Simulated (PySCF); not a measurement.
# C2H4O (oxirane) at HF/TZP-DKH (density fitting)

Wanted: a single-point energy of C2H4O (oxirane). The job is set up through a Python script.

The calculation is run with PySCF 2.14.0.

7 further runs of the same task are left out: 2 that didn't finish, 5 set aside as unsound or not needed.

**The experiment to reproduce.**

NIST CCCBDB quotes, for the gas: dipole moment 1.89 D.

The results are compared with them further down.

**1. Starting point**

C2H4O: 7 atoms, total charge 0, spin state singlet. SMILES: `C1CO1`. The coordinates come from a PBE0-D4/def2-TZVP relaxation.

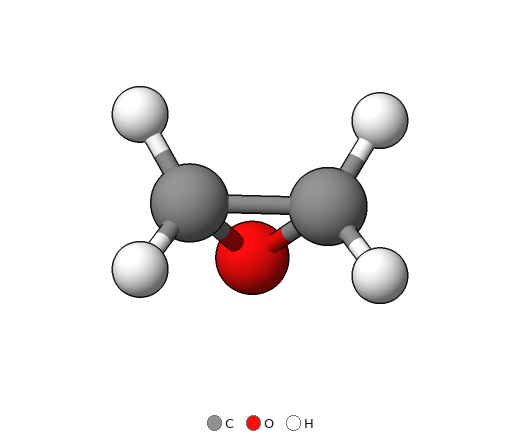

The structure, seen from a chosen angle (carbon grey, oxygen red, hydrogen white).

**2. A single-point energy at HF/TZP-DKH (density fitting)**

mol.sdf reads:

```

     RDKit          3D

  7  7  0  0  0  0  0  0  0  0999 V2000
   -0.6045   -0.2729   -0.3037 C   0  0  0  0  0  0  0  0  0  0  0  0
    0.6500    0.1642    0.2970 C   0  0  0  0  0  0  0  0  0  0  0  0
   -0.3399    1.1006   -0.0863 O   0  0  0  0  0  0  0  0  0  0  0  0
   -0.6192   -0.5847   -1.3449 H   0  0  0  0  0  0  0  0  0  0  0  0
   -1.3784   -0.7031    0.3269 H   0  0  0  0  0  0  0  0  0  0  0  0
    0.7970    0.0548    1.3685 H   0  0  0  0  0  0  0  0  0  0  0  0
    1.5562    0.1732   -0.3033 H   0  0  0  0  0  0  0  0  0  0  0  0
  2  1  1  0
  3  2  1  0
  3  1  1  0
  4  1  1  0
  5  1  1  0
  6  2  1  0
  7  2  1  0
M  END
$$$$
```

run.py reads:

```python
from pyscf import gto, scf
from rdkit import Chem

rd = Chem.MolFromMolFile('mol.sdf', removeHs=False, sanitize=False)
xyz = rd.GetConformer().GetPositions()
geom = [(a.GetSymbol(), tuple(x)) for a, x in zip(rd.GetAtoms(), xyz)]
for s, x in geom:
    print('%-2s %12.6f %12.6f %12.6f' % (s, *x))

molecule = gto.M(
    atom=geom,
    verbose=4,
    charge=0,
    max_memory=1860,
    basis='tzp-dkh',
)

mf = scf.RHF(molecule)
mf = mf.density_fit()
mf.kernel()

energy = mf.e_tot
print('E = %.10f Eh' % energy)
```

The run is started by

```bash
$ OMP_NUM_THREADS=1 python run.py
```

The program printed:

```text
C     -0.604500    -0.272900    -0.303700
C      0.650000     0.164200     0.297000
O     -0.339900     1.100600    -0.086300
H     -0.619200    -0.584700    -1.344900
H     -1.378400    -0.703100     0.326900
H      0.797000     0.054800     1.368500
H      1.556200     0.173200    -0.303300

PySCF version 2.14.0

[INPUT] num. atoms = 7
[INPUT] num. electrons = 24
[INPUT] charge = 0
[INPUT] spin (= nelec alpha-beta = 2S) = 0
[INPUT] symmetry False subgroup None
[INPUT] Mole.unit = angstrom
[INPUT] Symbol           X                Y                Z      unit          X                Y                Z       unit  Magmom
[INPUT]  1 C     -0.604500000000  -0.272900000000  -0.303700000000 AA   -1.142339442300  -0.515706259394  -0.573909824030 Bohr   0.0
[INPUT]  2 C      0.650000000000   0.164200000000   0.297000000000 AA    1.228321980967   0.310293029654   0.561248658996 Bohr   0.0
[INPUT]  3 O     -0.339900000000   1.100600000000  -0.086300000000 AA   -0.642317909740   2.079832572696  -0.163083364550 Bohr   0.0
[INPUT]  4 H     -0.619200000000  -0.584700000000  -1.344900000000 AA   -1.170118416331  -1.104922865033  -2.541492664928 Bohr   0.0
[INPUT]  5 H     -1.378400000000  -0.703100000000   0.326900000000 AA   -2.604798490100  -1.328666438182   0.617751470120 Bohr   0.0
[INPUT]  6 H      0.797000000000   0.054800000000   1.368500000000 AA    1.506111721278   0.103556991626   2.586090201467 Bohr   0.0
[INPUT]  7 H      1.556200000000   0.173200000000  -0.303300000000 AA    2.940791795048   0.327300564775  -0.573153933581 Bohr   0.0

nuclear repulsion = 75.7073981336608
number of shells = 57
number of NR pGTOs = 199
number of NR cGTOs = 149
basis = tzp-dkh
ecp = {}

******** <class 'pyscf.df.df_jk.DFRHF'> ********
method = DFRHF
initial guess = minao
damping factor = 0
level_shift factor = 0
DIIS = <class 'pyscf.scf.diis.CDIIS'>
diis_start_cycle = 1
diis_space = 8
diis_damp = 0
SCF conv_tol = 1e-09
SCF conv_tol_grad = None
SCF max_cycles = 50
direct_scf = False
Set gradient conv threshold to 3.16228e-05
Initial guess from minao.
******** <class 'pyscf.df.df.DF'> ********
auxbasis = None
ETB for C: l = 0, exps = 0.31389068 * 2^n , n = 0..15
ETB for C: l = 1, exps = 0.26752335400562244 * 2^n , n = 0..11
ETB for C: l = 2, exps = 0.22800532 * 2^n , n = 0..9
ETB for C: l = 3, exps = 0.4001479446508554 * 2^n , n = 0..5
ETB for C: l = 4, exps = 0.7022572 * 2^n , n = 0..2
ETB for O: l = 0, exps = 0.5202216 * 2^n , n = 0..15
ETB for O: l = 1, exps = 0.4327399417884141 * 2^n , n = 0..12
ETB for O: l = 2, exps = 0.3599694 * 2^n , n = 0..9
ETB for O: l = 3, exps = 0.7006268848826742 * 2^n , n = 0..5
ETB for O: l = 4, exps = 1.363666 * 2^n , n = 0..2
ETB for H: l = 0, exps = 0.22063836 * 2^n , n = 0..8
ETB for H: l = 1, exps = 0.39299726716607075 * 2^n , n = 0..4
ETB for H: l = 2, exps = 0.7 * 2^n , n = 0..1

WARN: Even tempered Gaussians are generated as DF auxbasis for  C O H

init E= -153.496573373567
  HOMO = -0.334589135772749  LUMO = 0.12186251116292  gap/eV = 12.42068
cycle= 1 E= -152.847366950815  delta_E= 0.649  |g|= 0.565  |ddm|= 1.79
  HOMO = -0.388577662618935  LUMO = 0.141649758124299  gap/eV = 14.42822
cycle= 2 E= -152.895628577604  delta_E= -0.0483  |g|= 0.382  |ddm|= 0.464
  HOMO = -0.456609645145123  LUMO = 0.158531391107243  gap/eV = 16.73884
cycle= 3 E= -152.920782742968  delta_E= -0.0252  |g|= 0.0539  |ddm|= 0.179
  HOMO = -0.44594224692325  LUMO = 0.162505073342654  gap/eV = 16.55669
cycle= 4 E= -152.921549264329  delta_E= -0.000767  |g|= 0.0146  |ddm|= 0.0467
  HOMO = -0.451274332179364  LUMO = 0.162170064641909  gap/eV = 16.69267
cycle= 5 E= -152.921612383855  delta_E= -6.31e-05  |g|= 0.00337  |ddm|= 0.0144
  HOMO = -0.450872222004036  LUMO = 0.162263838441017  gap/eV = 16.68428
cycle= 6 E= -152.921617106921  delta_E= -4.72e-06  |g|= 0.000931  |ddm|= 0.0041
  HOMO = -0.451207364571754  LUMO = 0.162273667760513  gap/eV = 16.69367
cycle= 7 E= -152.921617680855  delta_E= -5.74e-07  |g|= 0.000201  |ddm|= 0.00182
  HOMO = -0.451262708673062  LUMO = 0.16228104017091  gap/eV = 16.69538
cycle= 8 E= -152.921617706545  delta_E= -2.57e-08  |g|= 2.98e-05  |ddm|= 0.000341
  HOMO = -0.451263012463718  LUMO = 0.16227987633879  gap/eV = 16.69535
cycle= 9 E= -152.921617707219  delta_E= -6.73e-10  |g|= 7.34e-06  |ddm|= 5.06e-05
  HOMO = -0.451264154570488  LUMO = 0.162280179973479  gap/eV = 16.69539
Extra cycle  E= -152.921617707245  delta_E= -2.6e-11  |g|= 3.63e-06  |ddm|= 8.02e-06
converged SCF energy = -152.921617707245
E = -152.9216177072 Eh
```

It took 3.3 s on 1 thread of Arm Neoverse N1, shared host; peak memory 0.25 GiB.

**3. Results**

Level: HF/TZP-DKH (density fitting).

```
     quantity          value
 total energy  -152.92162 Eh
dipole moment         2.19 D
  HOMO energy      -12.28 eV
  LUMO energy        4.42 eV
HOMO–LUMO gap       16.70 eV
```

In words: Mulliken charges run from -0.40 on O3 to +0.13 on C1; they depend strongly on the basis. The basis was made for a relativistic Hamiltonian, but the run is non-relativistic. Experiment gives 1.89 D for the dipole moment (NIST CCCBDB), so the computed value is 0.30 D (16 %) too high.
